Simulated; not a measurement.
# C: a line through an energy map

How does the energy of C (P6_3/mmc, No. 194; 4 atoms in the cell) vary with c/a of the conventional cell, at volume per atom = 8.602 Å³?

The COD entry's cell or inner coordinates are ideal or old and differ from later refinements, so a difference from it is no clean test against experiment.

Method: DFT PBE+D3(BJ), scalar-relativistic, plane waves, PAW.

39 further runs of the same task are left out: 39 set aside as unsound or not needed. Runs told in other sessions of the task aren't counted.

## Step 1: The structure to begin with

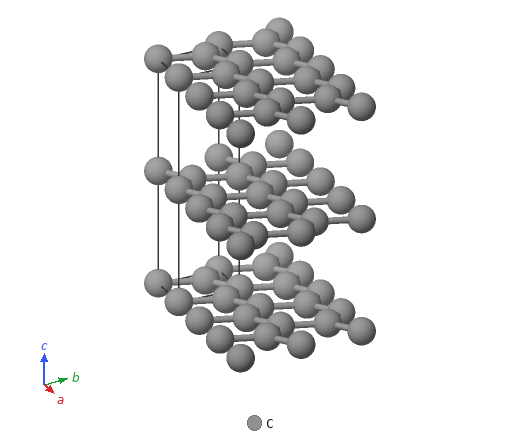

Start, viewed slightly off an axis; carbon grey. 4×2×1 cells are drawn. Atoms on the faces are drawn again on the opposite ones.

Structure file:

```cif
data_structure
_symmetry_space_group_name_H-M 'P 1'
_symmetry_Int_Tables_number 1
_cell_length_a 2.4649
_cell_length_b 2.4649
_cell_length_c 6.7410
_cell_angle_alpha 90.000
_cell_angle_beta 90.000
_cell_angle_gamma 120.000
_cell_volume 35.47
loop_
_atom_site_label
_atom_site_type_symbol
_atom_site_fract_x
_atom_site_fract_y
_atom_site_fract_z
_atom_site_occupancy
C1 C 0.00000 0.00000 0.00250 1
C2 C 0.00000 0.00000 0.50250 1
C3 C 0.33333 0.66667 0.00250 1
C4 C 0.66667 0.33333 0.50250 1
```

This cell was relaxed beforehand with the same method: volume 8.87 Å³/atom, gap on the mesh none (metal).

## Step 2: The scan

The energy is mapped over volume and the cell's shape.

- volume per atom: 9 values from 7.804 to 9.932 Å³
- c/a of the conventional cell: 9 values from 2.280 to 3.281

Nothing else is relaxed (symmetry fixes all fractional coordinates). Energies count from the relaxed crystal. Points are written as (first, second).

## Step 3: The run at (8.602 Å³, 2.280)

Contents of input.yaml:

```yaml
crystal:
  lattice:
    - [2.5926886484, 0.0, 0.0]
    - [-1.2963443242, 2.2453342336, 0.0]
    - [0.0, 0.0, 5.9105523117]
  atoms:
    - { symbol: C, position: [0.0, 0.0, 0.0025] }
    - { symbol: C, position: [0.0, 0.0, 0.5025] }
    - { symbol: C, position: [0.3333333333, 0.6666666667, 0.0025] }
    - { symbol: C, position: [0.6666666667, 0.3333333333, 0.5025] }
basis:
  ecutwfc: 520.0
kpoints:
  mp_grid: { grid: [21, 21, 8] }
hamiltonian:
  xc: pbe
  pseudopotentials: { kind: paw, paw: { folder: soft_1 } }
  dispersion: d3bj
scf:
  occupations: { method: gaussian, width: 0.15 }
output:
  forces: true
  stress: true
  eigenvalues: true
```

Started as:

```
> dft run input.yaml --threads 2 --pin off --max-ram 4096MiB --backend cpu --events-out ev --progress --plain --runs-dir out
```

Standard output, cut to the lines that bear on the results:

```text
Warning: RAYON_NUM_THREADS=2 ignored (pool sized by the plan → 2); use --threads N
[...]
Pseudopotentials: kind: paw
Pseudopotential: C, paw, valence charge 4, recommended cutoff 420 eV (normal), <dir>
Functional definition: PBE
[...]
Crystal: 4 atoms, lattice volume = 34.408 Å³
Basis set: ecut = 520 eV, 921 PW (Γ), exchange–correlation on 40×40×90 points (8 copies of the dense FFT grid, shifted against one another)
Bands: 12, of which v1, the nominal top of the filled ones, is band 8 counted from 1 (7 counted from 0)
Symmetry: 24 space group operations
Space group: P63/mmc (ITA 194), of the structure as read, at distance tolerance 3.3e-5 Å
k-points: 240 of 3528
[...]
SCF iter   1: F=—  HF=-1004.763983 eV  |F-HF|=—  |Δ(HF+E_count)|=         —  Δρ=1.06e-1  dr2=3.09e0  ethr=3.10e-3  ⟨swp⟩=3.8  Hψ=14353  notcnv=0
[...]
SCF iter   7: F=-1003.562563 eV  HF=-1003.562563 eV  |F-HF|=8.63e-11  |Δ(HF+E_count)|=   1.36e-7  Δρ=8.05e-7  dr2=1.42e-10  ethr=1.74e-10  ⟨swp⟩=2.0  Hψ=10031  notcnv=0
[...]
SCF converged after 7 iterations
Free energy (F): -1003.562563 eV
[...]
E sigma→0 (E₀):  -1003.562125 eV
Entropy (-TS):   -0.000877 eV (-0.219 meV/atom)
Fermi energy:    7.270168 eV
[...]
--- Forces (eV/Å), atoms counted from 1 ---
  atom   1  C      0.00000000    -0.00000000     0.00000000
  atom   2  C     -0.00000000     0.00000000     0.00000000
  atom   3  C      0.00000000     0.00000000     0.00000000
  atom   4  C      0.00000000    -0.00000000     0.00000000
[...]
--- Stress (GPa, compression-positive) ---
      -59.462196       0.000000       0.000000
        0.000000     -59.462196       0.000000
        0.000000       0.000000       9.107782
  P = ⅓ Tr σ = -36.6055 GPa (-366.055 kbar)
--- Band table (eV; the first three rows and the last of 240) ---
  k-point 0: bands = ["-11.3964", "-10.6103", "-0.9275", "2.7434", "4.2585", "4.2585", "4.3376", "4.3376", "13.6668", "14.6656", "14.6656", "14.8320"]
[...]
```

Wall time 5.1 s (2 threads of Arm Neoverse V1, shared host); peak memory 0.38 GiB.

Energy on the map's scale: 196 meV/atom.

## Step 4: Point (8.602 Å³, 2.497)

Changes to input.yaml since step 3:

```diff
@@ -2,5 +2,5 @@
   lattice:
-    - [2.5926886484, 0.0, 0.0]
-    - [-1.2963443242, 2.2453342336, 0.0]
-    - [0.0, 0.0, 5.9105523117]
+    - [2.5152194505, 0.0, 0.0]
+    - [-1.2576097253, 2.1782439403, 0.0]
+    - [0.0, 0.0, 6.2802514461]
   atoms:
```

Started as:

```
> dft run input.yaml --threads 2 --pin off --max-ram 4096MiB --backend cpu --events-out ev --progress --plain --runs-dir out
```

Standard output, cut to the lines that bear on the results:

```text
Warning: RAYON_NUM_THREADS=2 ignored (pool sized by the plan → 2); use --threads N
[...]
Pseudopotentials: kind: paw
Pseudopotential: C, paw, valence charge 4, recommended cutoff 420 eV (normal), <dir>
Functional definition: PBE
[...]
Crystal: 4 atoms, lattice volume = 34.408 Å³
Basis set: ecut = 520 eV, 935 PW (Γ), exchange–correlation on 40×40×96 points (8 copies of the dense FFT grid, shifted against one another)
Bands: 12, of which v1, the nominal top of the filled ones, is band 8 counted from 1 (7 counted from 0)
Symmetry: 24 space group operations
Space group: P63/mmc (ITA 194), of the structure as read, at distance tolerance 3.3e-5 Å
k-points: 240 of 3528
[...]
SCF iter   1: F=—  HF=-1005.914921 eV  |F-HF|=—  |Δ(HF+E_count)|=         —  Δρ=1.20e-1  dr2=4.15e0  ethr=3.10e-3  ⟨swp⟩=4.8  Hψ=15121  notcnv=0
[...]
SCF iter   7: F=-1004.206906 eV  HF=-1004.206906 eV  |F-HF|=6.56e-11  |Δ(HF+E_count)|=   1.33e-7  Δρ=1.56e-6  dr2=6.03e-10  ethr=1.67e-10  ⟨swp⟩=2.2  Hψ=10170  notcnv=0
[...]
SCF converged after 7 iterations
Free energy (F): -1004.206906 eV
[...]
E sigma→0 (E₀):  -1004.206478 eV
Entropy (-TS):   -0.000855 eV (-0.214 meV/atom)
Fermi energy:    7.270213 eV
[...]
--- Forces (eV/Å), atoms counted from 1 ---
  atom   1  C      0.00000000     0.00000000     0.00000000
  atom   2  C     -0.00000000    -0.00000000    -0.00000000
  atom   3  C     -0.00000000    -0.00000000    -0.00000000
  atom   4  C     -0.00000000     0.00000000     0.00000000
[...]
--- Stress (GPa, compression-positive) ---
      -25.993178       0.000000      -0.000000
        0.000000     -25.993178       0.000000
       -0.000000       0.000000       3.674444
  P = ⅓ Tr σ = -16.1040 GPa (-161.040 kbar)
--- Band table (eV; the first three rows and the last of 240) ---
  k-point 0: bands = ["-11.9785", "-11.4747", "-1.1562", "1.6016", "4.2596", "4.2596", "4.2991", "4.2991", "12.4755", "15.2340", "15.2340", "15.3306"]
[...]
```

It took 5.2 s on 2 threads of Arm Neoverse V1, shared host; peak memory 0.38 GiB.

That is 35 meV/atom from the zero.

## Step 5: Point (8.602 Å³, 2.613)

Changes to input.yaml since step 4:

```diff
@@ -2,5 +2,5 @@
   lattice:
-    - [2.5152194505, 0.0, 0.0]
-    - [-1.2576097253, 2.1782439403, 0.0]
-    - [0.0, 0.0, 6.2802514461]
+    - [2.4773702766, 0.0, 0.0]
+    - [-1.2386851383, 2.1454655941, 0.0]
+    - [0.0, 0.0, 6.4736162697]
   atoms:
```

Started as:

```
> dft run input.yaml --threads 2 --pin off --max-ram 4096MiB --backend cpu --events-out ev --progress --plain --runs-dir out
```

Standard output, cut to the lines that bear on the results:

```text
Warning: RAYON_NUM_THREADS=2 ignored (pool sized by the plan → 2); use --threads N
[...]
Pseudopotentials: kind: paw
Pseudopotential: C, paw, valence charge 4, recommended cutoff 420 eV (normal), <dir>
Functional definition: PBE
[...]
Crystal: 4 atoms, lattice volume = 34.408 Å³
Basis set: ecut = 520 eV, 931 PW (Γ), exchange–correlation on 40×40×100 points (8 copies of the dense FFT grid, shifted against one another)
Bands: 12, of which v1, the nominal top of the filled ones, is band 8 counted from 1 (7 counted from 0)
Symmetry: 24 space group operations
Space group: P63/mmc (ITA 194), of the structure as read, at distance tolerance 3.3e-5 Å
k-points: 240 of 3528
[...]
SCF iter   1: F=—  HF=-1006.343151 eV  |F-HF|=—  |Δ(HF+E_count)|=         —  Δρ=1.27e-1  dr2=4.78e0  ethr=3.10e-3  ⟨swp⟩=5.2  Hψ=15858  notcnv=0
[...]
SCF iter   7: F=-1004.332125 eV  HF=-1004.332125 eV  |F-HF|=3.62e-11  |Δ(HF+E_count)|=   1.36e-7  Δρ=2.21e-6  dr2=1.14e-9  ethr=2.24e-10  ⟨swp⟩=2.4  Hψ=10769  notcnv=0
[...]
SCF converged after 7 iterations
Free energy (F): -1004.332125 eV
[...]
E sigma→0 (E₀):  -1004.331696 eV
Entropy (-TS):   -0.000857 eV (-0.214 meV/atom)
Fermi energy:    7.277629 eV
[...]
--- Forces (eV/Å), atoms counted from 1 ---
  atom   1  C     -0.00000000    -0.00000000     0.00000000
  atom   2  C      0.00000000     0.00000000     0.00000000
  atom   3  C      0.00000000     0.00000000     0.00000000
  atom   4  C     -0.00000000    -0.00000000     0.00000000
[...]
--- Stress (GPa, compression-positive) ---
       -6.831775       0.000000       0.000000
       -0.000000      -6.831775       0.000000
        0.000000       0.000000       1.751969
  P = ⅓ Tr σ = -3.9705 GPa (-39.705 kbar)
--- Band table (eV; the first three rows and the last of 240) ---
  k-point 0: bands = ["-12.2893", "-11.8925", "-1.2932", "1.0661", "4.2714", "4.2714", "4.2986", "4.2986", "11.9671", "15.5322", "15.5322", "15.6042"]
[...]
```

Run time: 5 s. Hardware: 2 threads of Arm Neoverse V1, shared host; peak memory 0.38 GiB.

On the map this point reads 3.6 meV/atom.

## Step 6: The run at (8.602 Å³, 2.735)

Changes to input.yaml since step 5:

```diff
@@ -2,5 +2,5 @@
   lattice:
-    - [2.4773702766, 0.0, 0.0]
-    - [-1.2386851383, 2.1454655941, 0.0]
-    - [0.0, 0.0, 6.4736162697]
+    - [2.4400773027, 0.0, 0.0]
+    - [-1.2200386513, 2.1131689313, 0.0]
+    - [0.0, 0.0, 6.6730077229]
   atoms:
```

Started as:

```
> dft run input.yaml --threads 2 --pin off --max-ram 4096MiB --backend cpu --events-out ev --progress --plain --runs-dir out
```

Standard output, cut to the lines that bear on the results:

```text
[...]
SCF converged after 7 iterations
Free energy (F): -1004.315871 eV
[...]
E sigma→0 (E₀):  -1004.315437 eV
Entropy (-TS):   -0.000868 eV (-0.217 meV/atom)
Fermi energy:    7.288934 eV
[...]
--- Forces (eV/Å), atoms counted from 1 ---
  atom   1  C      0.00000000    -0.00000000     0.00000000
  atom   2  C     -0.00000000     0.00000000    -0.00000000
  atom   3  C      0.00000000     0.00000000    -0.00000000
  atom   4  C      0.00000000    -0.00000000     0.00000000
[...]
--- Stress (GPa, compression-positive) ---
       14.103908       0.000000      -0.000000
        0.000000      14.103908      -0.000000
       -0.000000      -0.000000       0.312344
  P = ⅓ Tr σ = 9.5067 GPa (95.067 kbar)
--- Band table (eV; the first three rows and the last of 240) ---
  k-point 0: bands = ["-12.6110", "-12.3019", "-1.4471", "0.5525", "4.2926", "4.2926", "4.3110", "4.3110", "11.5101", "15.8420", "15.8420", "15.8947"]
[...]
```

Run time: 5.1 s. Hardware: 2 threads of Arm Neoverse V1, shared host; peak memory 0.38 GiB.

On the map this point reads 8 meV/atom.

## Step 7: The run at (8.602 Å³, 2.862)

Changes to input.yaml since step 6:

```diff
@@ -2,5 +2,5 @@
   lattice:
-    - [2.4400773027, 0.0, 0.0]
-    - [-1.2200386513, 2.1131689313, 0.0]
-    - [0.0, 0.0, 6.6730077229]
+    - [2.4033649475, 0.0, 0.0]
+    - [-1.2016824738, 2.0813750991, 0.0]
+    - [0.0, 0.0, 6.8784304799]
   atoms:
```

Started as:

```
> dft run input.yaml --threads 2 --pin off --max-ram 4096MiB --backend cpu --events-out ev --progress --plain --runs-dir out
```

Standard output, cut to the lines that bear on the results:

```text
[...]
SCF converged after 7 iterations
Free energy (F): -1004.149854 eV
[...]
E sigma→0 (E₀):  -1004.149410 eV
Entropy (-TS):   -0.000887 eV (-0.222 meV/atom)
Fermi energy:    7.303889 eV
[...]
--- Forces (eV/Å), atoms counted from 1 ---
  atom   1  C      0.00000000     0.00000000     0.00000000
  atom   2  C     -0.00000000    -0.00000000     0.00000000
  atom   3  C      0.00000000     0.00000000     0.00000000
  atom   4  C      0.00000000    -0.00000000     0.00000000
[...]
--- Stress (GPa, compression-positive) ---
       36.683003       0.000000       0.000000
        0.000000      36.683003       0.000000
        0.000000       0.000000      -0.694792
  P = ⅓ Tr σ = 24.2237 GPa (242.237 kbar)
--- Band table (eV; the first three rows and the last of 240) ---
  k-point 0: bands = ["-12.9412", "-12.7031", "-1.6187", "0.0599", "4.3245", "4.3245", "4.3367", "4.3367", "11.0993", "16.1643", "16.1643", "16.2023"]
[...]
```

Wall time 4.7 s (2 threads of Arm Neoverse V1, shared host); peak memory 0.38 GiB.

On the map this point reads 49 meV/atom.

(Continued in part 2 of 2.)
